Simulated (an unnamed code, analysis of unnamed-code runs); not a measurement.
## The substitutional impurity Hf_Al in AlN (F-43m) at charge −1

One charge state (−1) of a substitutional impurity in AlN (F-43m), run in a cell of 54 host atoms with 1 Al taken out and 1 Hf put in.

Calculated with the unnamed code; plane-wave PAW DFT, PBE; relaxation and single points of a defect supercell at fixed charge in a uniform background.

### Step 1. Starting point

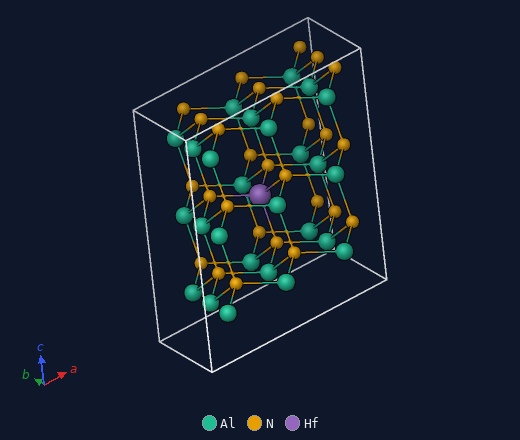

The starting structure, seen slightly off an axis (aluminium teal, nitrogen orange, hafnium purple).

The cell holds 54 atoms: 26 Al, 27 N and 1 Hf. Its edges and angles: a = 9.339 Å, b = 9.339 Å, c = 9.339 Å, α = 60.0°, β = 60.0°, γ = 60.0°. It derives from AlN (space group F-43m). Nearest the centre at fractional (0.333, 0.667, 0.667): Hf35 at 0.00 Å, N30 at 1.91 Å, N18 at 1.91 Å, N36 at 1.91 Å, N34 at 1.91 Å, Al29 at 3.11 Å, Al17 at 3.11 Å, Al21 at 3.11 Å. The cell carries charge −1.

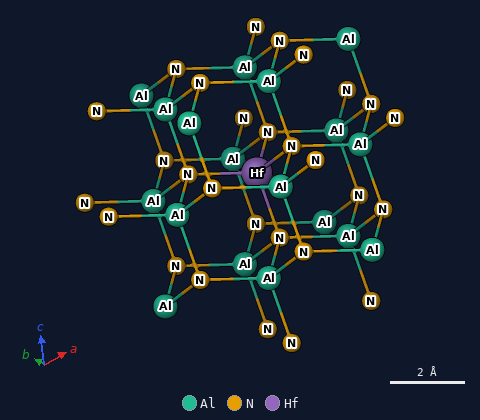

The atoms within 5 Å of the centre.

Coordinates:

```xyz
54
Lattice="0.0000 6.6037 6.6037 6.6037 0.0000 6.6037 6.6037 6.6037 0.0000" Properties=species:S:1:pos:R:3 pbc="T T T"
Al    0.0000    0.0000    0.0000
N     1.1006    1.1006    1.1006
Al    2.2012    2.2012    0.0000
N     3.3019    3.3019    1.1006
Al    4.4025    4.4025    0.0000
N     5.5031    5.5031    1.1006
Al    2.2012    0.0000    2.2012
N     3.3019    1.1006    3.3019
Al    4.4025    2.2012    2.2012
N     5.5031    3.3019    3.3019
Al    6.6037    4.4025    2.2012
N     7.7044    5.5031    3.3019
Al    4.4025    0.0000    4.4025
N     5.5031    1.1006    5.5031
Al    6.6037    2.2012    4.4025
N     7.7044    3.3019    5.5031
Al    8.8050    4.4025    4.4025
N     9.9056    5.5031    5.5031
Al    0.0000    2.2012    2.2012
N     1.1006    3.3019    3.3019
Al    2.2012    4.4025    2.2012
N     3.3019    5.5031    3.3019
Al    4.4025    6.6037    2.2012
N     5.5031    7.7044    3.3019
Al    2.2012    2.2012    4.4025
N     3.3019    3.3019    5.5031
Al    4.4025    4.4025    4.4025
N     5.5031    5.5031    5.5031
Al    6.6037    6.6037    4.4025
N     7.7044    7.7044    5.5031
Al    4.4025    2.2012    6.6037
N     5.5031    3.3019    7.7044
Al    6.6037    4.4025    6.6037
N     7.7044    5.5031    7.7044
Hf    8.8050    6.6037    6.6037
N     9.9056    7.7044    7.7044
Al    0.0000    4.4025    4.4025
N     1.1006    5.5031    5.5031
Al    2.2012    6.6037    4.4025
N     3.3019    7.7044    5.5031
Al    4.4025    8.8050    4.4025
N     5.5031    9.9056    5.5031
Al    2.2012    4.4025    6.6037
N     3.3019    5.5031    7.7044
Al    4.4025    6.6037    6.6037
N     5.5031    7.7044    7.7044
Al    6.6037    8.8050    6.6037
N     7.7044    9.9056    7.7044
Al    4.4025    4.4025    8.8050
N     5.5031    5.5031    9.9056
Al    6.6037    6.6037    8.8050
N     7.7044    7.7044    9.9056
Al    8.8050    8.8050    8.8050
N     9.9056    9.9056    9.9056
```

Known beforehand: the electronic dielectric constant, 4.64, and the static one, 8.51, computed on the host (DFPT, PBEsol, on the r2SCAN cell), and a cell off the functional's own equilibrium shifts the ionic part.

The cell's shortest repeat is 9.3 Å.

### Step 2. Relaxation, PBE

Each atom starts 0.05 Å or so off its site in a random direction: a symmetric start keeps its symmetry, and would miss off-centre moves and Jahn–Teller distortions. Forces are taken at the zone centre alone. The cell holds 1 electron more than the neutral one, with a uniform background that keeps it neutral on the whole.

Input file qm1.relax_smeared/input.yaml:

```yaml
crystal:
  lattice:
    - [0.0, 6.60374937, 6.60374937]
    - [6.60374937, 0.0, 6.60374937]
    - [6.60374937, 6.60374937, 0.0]
  atoms:
    - { symbol: Al, position: [0.0, 0.0, 0.0] }
    - { symbol: "N", position: [0.08333333, 0.08333333, 0.08333333] }
    - { symbol: Al, position: [0.0, 0.0, 0.33333333] }
    - { symbol: "N", position: [0.08333333, 0.08333333, 0.41666667] }
    - { symbol: Al, position: [0.0, 0.0, 0.66666667] }
    - { symbol: "N", position: [0.08333333, 0.08333333, 0.75] }
    - { symbol: Al, position: [0.0, 0.33333333, 0.0] }
    - { symbol: "N", position: [0.08333333, 0.41666667, 0.08333333] }
    - { symbol: Al, position: [0.0, 0.33333333, 0.33333333] }
    - { symbol: "N", position: [0.08333333, 0.41666667, 0.41666667] }
    - { symbol: Al, position: [0.0, 0.33333333, 0.66666667] }
    - { symbol: "N", position: [0.08333333, 0.41666667, 0.75] }
    - { symbol: Al, position: [0.0, 0.66666667, 0.0] }
    - { symbol: "N", position: [0.08333333, 0.75, 0.08333333] }
    - { symbol: Al, position: [0.0, 0.66666667, 0.33333333] }
    - { symbol: "N", position: [0.08333333, 0.75, 0.41666667] }
    - { symbol: Al, position: [0.0, 0.66666667, 0.66666667] }
    - { symbol: "N", position: [0.08333333, 0.75, 0.75] }
    - { symbol: Al, position: [0.33333333, 0.0, 0.0] }
    - { symbol: "N", position: [0.41666667, 0.08333333, 0.08333333] }
    - { symbol: Al, position: [0.33333333, 0.0, 0.33333333] }
    - { symbol: "N", position: [0.41666667, 0.08333333, 0.41666667] }
    - { symbol: Al, position: [0.33333333, 0.0, 0.66666667] }
    - { symbol: "N", position: [0.41666667, 0.08333333, 0.75] }
    - { symbol: Al, position: [0.33333333, 0.33333333, 0.0] }
    - { symbol: "N", position: [0.41666667, 0.41666667, 0.08333333] }
    - { symbol: Al, position: [0.33333333, 0.33333333, 0.33333333] }
    - { symbol: "N", position: [0.41666667, 0.41666667, 0.41666667] }
    - { symbol: Al, position: [0.33333333, 0.33333333, 0.66666667] }
    - { symbol: "N", position: [0.41666667, 0.41666667, 0.75] }
    - { symbol: Al, position: [0.33333333, 0.66666667, 0.0] }
    - { symbol: "N", position: [0.41666667, 0.75, 0.08333333] }
    - { symbol: Al, position: [0.33333333, 0.66666667, 0.33333333] }
    - { symbol: "N", position: [0.41666667, 0.75, 0.41666667] }
    - { symbol: Hf, position: [0.33333333, 0.66666667, 0.66666667] }
    - { symbol: "N", position: [0.41666667, 0.75, 0.75] }
    - { symbol: Al, position: [0.66666667, 0.0, 0.0] }
    - { symbol: "N", position: [0.75, 0.08333333, 0.08333333] }
    - { symbol: Al, position: [0.66666667, 0.0, 0.33333333] }
    - { symbol: "N", position: [0.75, 0.08333333, 0.41666667] }
    - { symbol: Al, position: [0.66666667, 0.0, 0.66666667] }
    - { symbol: "N", position: [0.75, 0.08333333, 0.75] }
    - { symbol: Al, position: [0.66666667, 0.33333333, 0.0] }
    - { symbol: "N", position: [0.75, 0.41666667, 0.08333333] }
    - { symbol: Al, position: [0.66666667, 0.33333333, 0.33333333] }
    - { symbol: "N", position: [0.75, 0.41666667, 0.41666667] }
    - { symbol: Al, position: [0.66666667, 0.33333333, 0.66666667] }
    - { symbol: "N", position: [0.75, 0.41666667, 0.75] }
    - { symbol: Al, position: [0.66666667, 0.66666667, 0.0] }
    - { symbol: "N", position: [0.75, 0.75, 0.08333333] }
    - { symbol: Al, position: [0.66666667, 0.66666667, 0.33333333] }
    - { symbol: "N", position: [0.75, 0.75, 0.41666667] }
    - { symbol: Al, position: [0.66666667, 0.66666667, 0.66666667] }
    - { symbol: "N", position: [0.75, 0.75, 0.75] }
  host:
    repeats: [3, 3, 3]
    atoms:
      - { symbol: Al, position: [0.0, 0.0, 0.0] }
      - { symbol: "N", position: [0.25, 0.25, 0.25] }
total_charge: -1
basis:
  ecutwfc: 420
  xc_grid: 2
hamiltonian:
  xc: pbe
  pseudopotentials: { kind: paw, paw: { folder: soft_1 } }
kpoints:
  mp_grid: { grid: [1, 1, 1] }
scf:
  occupations: { method: fermi_dirac, width: 0.01 }
  max_iter: 60
output:
  forces: true
  charged_corrections:
    epsilon: 4.64
    static_epsilon: 8.51
    defect_position: [0.333333, 0.666667, 0.666667]
relax:
  f_tol: 0.01
  max_steps: 80
  random_displacement: { amplitude: 0.05, seed: 5149 }
checkpoint:
  write: "../qm1.relax_smeared.run"
  compress: false
  write_wavefunctions: true
  write_every: 100000
```

Launch:

```sh
$ dft run input.yaml --threads 4 --pin off --max-ram 7536MiB --backend cpu --events-out ev --progress --plain --runs-dir out
```

Numbers of over 12 decimals in the logs are rounded to 6 here.

The program printed:

```text
[... repeated set-up lines and file paths are left out, and long positions are rounded to six places ...]
Engine: dft, aarch64-unknown-linux-gnu
Pseudopotentials: kind: paw
Pseudopotential: Al, paw, valence charge 3, recommended cutoff 420 eV (normal), soft_1/Al.paw
Pseudopotential: N, paw, valence charge 5, recommended cutoff 420 eV (normal), soft_1/N.paw
Pseudopotential: Hf, paw, valence charge 26, recommended cutoff 420 eV (normal), soft_1/Hf.paw
Functional definition: PBE
  parameter kappa = 0.804
  parameter beta = 0.066725
  exchange = pbe_x(kappa = kappa, mu = beta*pi^2/3)
  correlation = pbe_c(beta = beta)
Crystal: 54 atoms, lattice volume = 575.972 Å³
Basis set: ecut = 420 eV, 11191 PW (Γ), exchange–correlation on 128×128×128 points (8 copies of the dense FFT grid, shifted against one another)
Bands: 174, of which v1, the nominal top of the filled ones, is band 120 counted from 1 (119 counted from 0)
Symmetry: 1 space group operations
k-points: 1
Non-local potential: Al, projectors of the file, l = 0: 2, l = 1: 2, l = 2: 1
Non-local potential: N, projectors of the file, l = 0: 2, l = 1: 2, l = 2: 1
Non-local potential: Hf, projectors of the file, l = 0: 3, l = 1: 2, l = 2: 2, l = 3: 3
PAW form: soft (Blöchl's): semilocal exchange-correlation on the pseudo side does not see the compensation charge
PAW one-centre angular grid: Al, 110 points (default); XC on 64 Gauss nodes
PAW one-centre angular grid: N, 110 points (default); XC on 64 Gauss nodes
PAW one-centre angular grid: Hf, 590 points (default); XC on 64 Gauss nodes
Initial density: superposition of atomic densities (chi_scale 0.1, normalization cell, long waves kept (reshape's long-wave potential 0.43 eV rms))
Initial wavefunctions: pseudopotential atomic-orbital guess
Functional: x = pbe(κ = 0.804, μ = 0.219515), c = pbe(β = 0.066725)
SCF iter   1: F=—  HF=-40167.691473 eV  |F-HF|=—  |Δ(HF+E_count)|=         —  Δρ=1.38e-1  dr2=1.81e2  ethr=3.10e-3  ⟨swp⟩=6.0  Hψ=767  notcnv=0  defer=23
preconditioner: auto → Resta (q_TF=auto, 2.358 Å⁻¹)  ε∞=3.7  [insulator: Δε(μ)=0.118 eV  Ē_g=14.428 eV  σ=0.010 eV  W_gap=0.99  n_scr=136 (ndim 8)  ℏωp=23.6 eV  f_vac=0.000  D(μ)=1.10/eV (n_scr^D=0)  ε∞_Penn≈3.7]
SCF iter   2: F=—  HF=-40123.229814 eV  |F-HF|=—  |Δ(HF+E_count)|=    4.45e1  Δρ=4.97e-2  dr2=1.87e1  ethr=3.10e-3  ⟨swp⟩=3.0  Hψ=330  notcnv=0  defer=49
SCF iter   3: F=—  HF=-40118.488935 eV  |F-HF|=—  |Δ(HF+E_count)|=    4.74e0  Δρ=2.04e-2  dr2=1.98e0  ethr=3.10e-3  ⟨swp⟩=3.0  Hψ=429  notcnv=0  defer=48
SCF iter   4: F=—  HF=-40117.886436 eV  |F-HF|=—  |Δ(HF+E_count)|=   6.02e-1  Δρ=9.90e-3  dr2=3.74e-1  ethr=8.24e-4  ⟨swp⟩=5.0  Hψ=436  notcnv=0  defer=48
SCF iter   5: F=—  HF=-40117.851863 eV  |F-HF|=—  |Δ(HF+E_count)|=   3.46e-2  Δρ=1.96e-3  dr2=1.76e-2  ethr=1.56e-4  ⟨swp⟩=3.0  Hψ=227  notcnv=0  defer=48
SCF iter   6: F=—  HF=-40117.853176 eV  |F-HF|=—  |Δ(HF+E_count)|=   1.31e-3  Δρ=6.22e-4  dr2=1.57e-3  ethr=7.32e-6  ⟨swp⟩=3.0  Hψ=253  notcnv=0  defer=48
SCF iter   7: F=—  HF=-40117.854531 eV  |F-HF|=—  |Δ(HF+E_count)|=   1.36e-3  Δρ=1.58e-4  dr2=1.56e-4  ethr=6.54e-7  ⟨swp⟩=2.0  Hψ=294  notcnv=0  defer=48
SCF iter   8: F=—  HF=-40117.854603 eV  |F-HF|=—  |Δ(HF+E_count)|=   7.13e-5  Δρ=3.73e-5  dr2=1.21e-5  ethr=6.49e-8  ⟨swp⟩=2.0  Hψ=246  notcnv=0  defer=48
SCF iter   9: F=-40117.854601 eV  HF=-40117.854602 eV  |F-HF|=1.06e-6  |Δ(HF+E_count)|=   6.14e-7  Δρ=1.26e-5  dr2=9.89e-7  ethr=1.04e-9  ⟨swp⟩=4.0  Hψ=535  notcnv=0
SCF 1 converged in 9 iterations: F = -40117.854601 eV  dr2 = 9.89e-7
  greatest PAW one-centre occupation: 0.999 electrons in one spin orbital (limit 2), on the Hf atom at site 34 (counted from 0), in its partial waves of l = 0
relax step   1: F+E_penalty+E_count = -40117.85460098 eV  Δ(F+E_penalty+E_count) = +0.000e0 eV  max|allowed force component| = 3.321e0 eV/Å  Δτ_max = 0.0000 Å  (9 SCF iters, dr2 threshold 2.50e-6 eV, accepted)
[... the SCF cycles and remarks between the steps are left out from here to the last step ...]
relax step   2: F+E_penalty+E_count = -40119.77477935 eV  Δ(F+E_penalty+E_count) = -1.920e0 eV  max|allowed force component| = 9.683e-1 eV/Å  Δτ_max = 0.1179 Å  (7 SCF iters, dr2 threshold 1.00e-4 eV, accepted)
relax step   3: F+E_penalty+E_count = -40120.20033536 eV  Δ(F+E_penalty+E_count) = -4.256e-1 eV  max|allowed force component| = 4.508e-2 eV/Å  Δτ_max = 0.0442 Å  (5 SCF iters, dr2 threshold 5.86e-5 eV, accepted)
relax step   4: F+E_penalty+E_count = -40120.20035200 eV  Δ(F+E_penalty+E_count) = -1.664e-5 eV  max|allowed force component| = 4.499e-2 eV/Å  Δτ_max = 0.0000 Å  (5 SCF iters, accepted)
relax step   5: F+E_penalty+E_count = -40120.20125199 eV  Δ(F+E_penalty+E_count) = -9.000e-4 eV  max|allowed force component| = 4.113e-3 eV/Å  Δτ_max = 0.0062 Å  (6 SCF iters, dr2 threshold 1.27e-7 eV, accepted)
iter 1 solved again at ethr=7.02e-11 eV; its pass at ethr=3.10e-3 eV (dr2=1.68e-7 eV) is discarded
SCF iter   1: F=—  HF=-40120.201633 eV  |F-HF|=—  |Δ(HF+E_count)|=         —  Δρ=6.42e-6  dr2=1.82e-7  ethr=7.02e-11  ⟨swp⟩=2.0  Hψ=568  notcnv=0  defer=43
SCF iter   2: F=—  HF=-40120.201252 eV  |F-HF|=—  |Δ(HF+E_count)|=   3.81e-4  Δρ=3.94e-6  dr2=6.70e-8  ethr=4.17e-11  ⟨swp⟩=2.0  Hψ=548  notcnv=0
SCF iter   3: F=-40120.201252 eV  HF=-40120.201252 eV  |F-HF|=3.70e-9  |Δ(HF+E_count)|=   7.22e-9  Δρ=2.26e-6  dr2=1.98e-8  ethr=2.79e-11  ⟨swp⟩=2.0  Hψ=466  notcnv=0
SCF 6 converged in 3 iterations: F = -40120.201252 eV  dr2 = 1.98e-8
relax step   6: F+E_penalty+E_count = -40120.20125204 eV  Δ(F+E_penalty+E_count) = -5.799e-8 eV  max|allowed force component| = 4.117e-3 eV/Å  Δτ_max = 0.0000 Å  (3 SCF iters, accepted)
NSCF: frozen V_eff on 1 k-points
the band table was solved once a step of the walk had ended and its energy, with any forces and stress, was formed, with the checks that follow a solve (887 applications of the Hamiltonian). They found nothing against the state; [...]
SCF converged after 3 iterations
Free energy (F): -40120.201252 eV
Harris-Foulkes:  -40120.201252 eV  (|F-HF|=3.70e-9)
Internal energy: -40120.201252 eV  (E = F + TS)
E sigma→0 (E₀):  -40120.201252 eV
Fermi energy:    11.405103 eV
--- Per-component energies (eV) ---
  E_band       = 252.326368
  E_kinetic    = 4641.984576
  E_local      = -15989.902207  (includes V_loc(G=0)·N_el)
  E_nonlocal   = 1259.293343
  E_hartree    = 7091.950723
  E_xc         = -2914.584854
  E_vxc        = -3129.029007  (∫ρ·V_xc dr)
  E_paw        = -23373.726294  (= ΣΔE_a)
  E_vpaw       = -713.947090  (= ΣTr[D̂ρ^β])
  E_aug_tail   = 0.023136  (compensation charges beyond the density's cutoff)
  E_ewald      = -10835.239674
  E_smearing   = -0.000000  (= −TS)
  E_closure    = -0.000000  (closes the sum)
  E_deformation_potential = -17.372050  (in the stress; not in F)
  Σ components = -40120.201252   (vs F -40120.201252, Δ=0.00e0)
--- Forces (eV/Å), atoms counted from 1 ---
  atom   1  Al    -0.00019097    -0.00081292     0.00187668
  atom   2  N     -0.00089912     0.00110054    -0.00122282
  [... 15 atoms left out ...]
  atom  18  N     -0.00060857     0.00092112     0.00160358
  [... 4 atoms left out ...]
  atom  23  Al    -0.00086816    -0.00087329    -0.00014015
  [... 1 atom left out ...]
  atom  25  Al     0.00320564    -0.00136726    -0.00327173
  [... 4 atoms left out ...]
  atom  30  N      0.00128042    -0.00052331     0.00213461
  atom  31  Al     0.00077476    -0.00029125     0.00146485
  [... 2 atoms left out ...]
  atom  34  N      0.00070373     0.00042583    -0.00242395
  atom  35  Hf     0.00002849    -0.00115577    -0.00018991
  atom  36  N     -0.00171529    -0.00014536    -0.00177243
  [... 10 atoms left out ...]
  atom  47  Al    -0.00070439    -0.00411693     0.00053416
  [... 5 atoms left out ...]
  atom  53  Al    -0.00009169    -0.00200909     0.00003073
  [... 1 atom left out ...]
  max |Σ_I F_I| component: 2.35e-4 eV/Å
--- Charged-cell corrections in eV (Makov–Payne, q = -1.000 e, ε = 8.510) ---
  F (periodic)     = -40120.201252  (uncorrected; the corrections below are reported, never added to it)
  E_corr1          = +0.293696  (monopole, q²α_M/2εL)
  F Makov-Payne    = -40119.907556  (F + E_corr1; no measured alignment; for a localised charge, not one spread in a band: unchecked)
  no potential alignment in this run, which stands beside a crystal: run the host's input off dft write-host-input, and read the two finished runs by dft place-levels (neither reads a slab, a wire or a sheet, whose cell leaves a vacuum)
--- Band table (eV) ---
  k-point 0: bands = ["-52.6289", "-21.5378", "-21.5376", "-21.5373", [... 166 left out ...] "17.5707", "17.5822", "17.5826", "18.2335"]
--- Relaxed structure (6 steps of the walk, 6 accepted, 0 SCFs on fresh bases) ---
  F+E_penalty+E_count = -40120.20125204 eV   max|allowed force component| = 4.117e-3 eV/Å
  atoms:
    - { symbol: Al, position: [-0.000881, 0.001188, -0.000221] }
    - { symbol: N, position: [0.083716, 0.083637, 0.082179] }
    [... 15 atoms left out ...]
    - { symbol: N, position: [0.067223, 0.755824, 0.754349] }
    [... 4 atoms left out ...]
    - { symbol: Al, position: [0.331953, 0.006179, 0.664471] }
    [... 1 atom left out ...]
    - { symbol: Al, position: [0.331966, 0.330611, 0.004692] }
    [... 4 atoms left out ...]
    - { symbol: N, position: [0.421875, 0.401142, 0.754340] }
    - { symbol: Al, position: [0.331918, 0.665874, 0.004739] }
    [... 2 atoms left out ...]
    - { symbol: N, position: [0.421855, 0.755810, 0.399733] }
    - { symbol: Hf, position: [0.333182, 0.667080, 0.665718] }
    - { symbol: N, position: [0.421826, 0.755807, 0.754350] }
    [... 10 atoms left out ...]
    - { symbol: Al, position: [0.672247, 0.330597, 0.664463] }
    [... 5 atoms left out ...]
    - { symbol: Al, position: [0.672219, 0.665905, 0.664480] }
    [... 1 atom left out ...]
```

Run time: 25 s. Hardware: 4 threads of Arm Neoverse N1, shared host; peak memory 0.71 GiB; 91 s of CPU time.

Step by step:

| step | energy less that of the first step (eV) | largest force component (eV/Å) |
| --- | --- | --- |
| 1 | 0.0000 | 3.3214 |
| 2 | -1.9202 | 0.9683 |
| 3 | -2.3457 | 0.0451 |
| 4 | -2.3458 | 0.0450 |
| 5 | -2.3467 | 0.0041 |
| 6 | -2.3467 | 0.0041 |

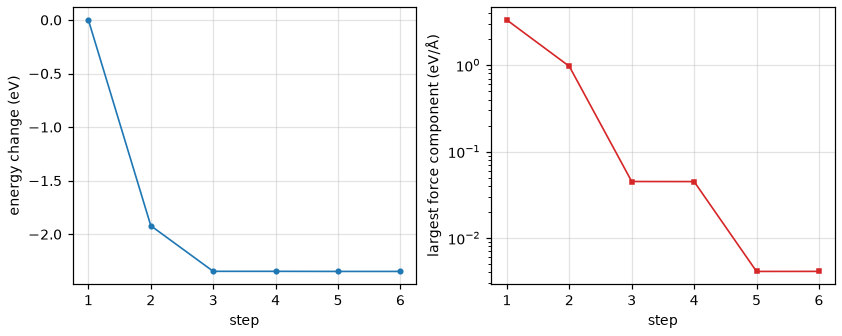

Energy and largest force along the relaxation.

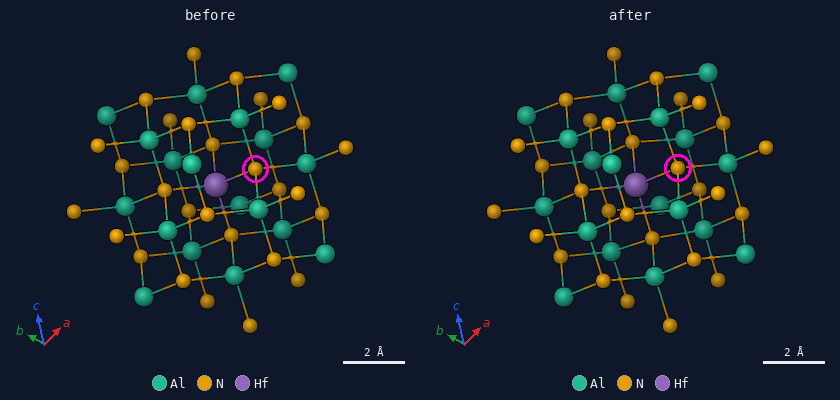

Before and after: the atoms that start within 5 Å of the centre. N30, which moves most, is ringed if it is among them.

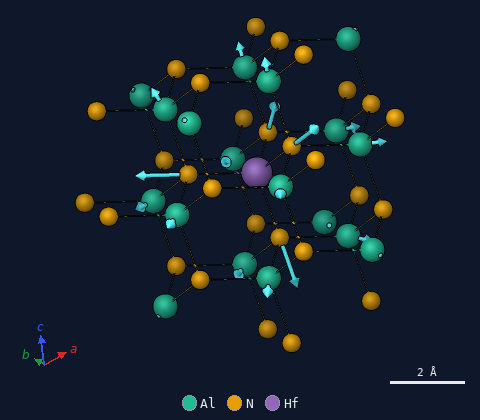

Displacements in the relaxation from the typed sites near the centre, exaggerated, the mean shift taken out; the longest in the cell stands for 0.12 Å.

The atoms that moved most (Å, from the sites as typed, ahead of the random displacement, the mean shift of all atoms taken out):

```
atom      dx      dy      dz  length
 N30  -0.071   0.070  -0.070   0.122
 N34  -0.070  -0.070   0.070   0.122
 N18   0.070  -0.070  -0.070   0.122
 N36   0.070   0.070   0.070   0.122
Al47  -0.029   0.030   0.017   0.045
 Al5   0.030  -0.029   0.017   0.045
Al23   0.030  -0.016   0.030   0.045
Al51  -0.029   0.016   0.030   0.045
```

The largest force component ends at 0.0041 eV/Å, within the tolerance of 0.01 eV/Å. The energy fell by 2.35 eV, counted from the randomly displaced start.

Neighbours of Hf35 at the end:

| atom | distance (Å) |
| --- | --- |
| N30 | 2.028 |
| N18 | 2.028 |
| N34 | 2.028 |
| N36 | 2.028 |
| Al25 | 3.154 |
| Al29 | 3.154 |
| Al17 | 3.154 |
| Al33 | 3.154 |
| Al13 | 3.154 |
| Al47 | 3.155 |
| Al31 | 3.155 |
| Al51 | 3.155 |
| Al53 | 3.155 |
| Al5 | 3.155 |
| Al21 | 3.155 |
| Al23 | 3.155 |

(Part 1 of 2 ends here.)

[Logs are printed without paths, hosts, clocks, repeated set-up lines and the standing remarks that a program may print on its own settings, such as how far it seeks lower states.]

[Hosts, paths, dates, database ids (printed as entryN), source tags and the programs' standing remarks are cut or masked in the printed files.]

[A defect's name tells the site on which it was built; relaxed atoms can leave that site.]

[For some hosts the program warned that the k-mesh of the response run may be too coarse for force constants and the static dielectric constant; such warnings are not shown here.]
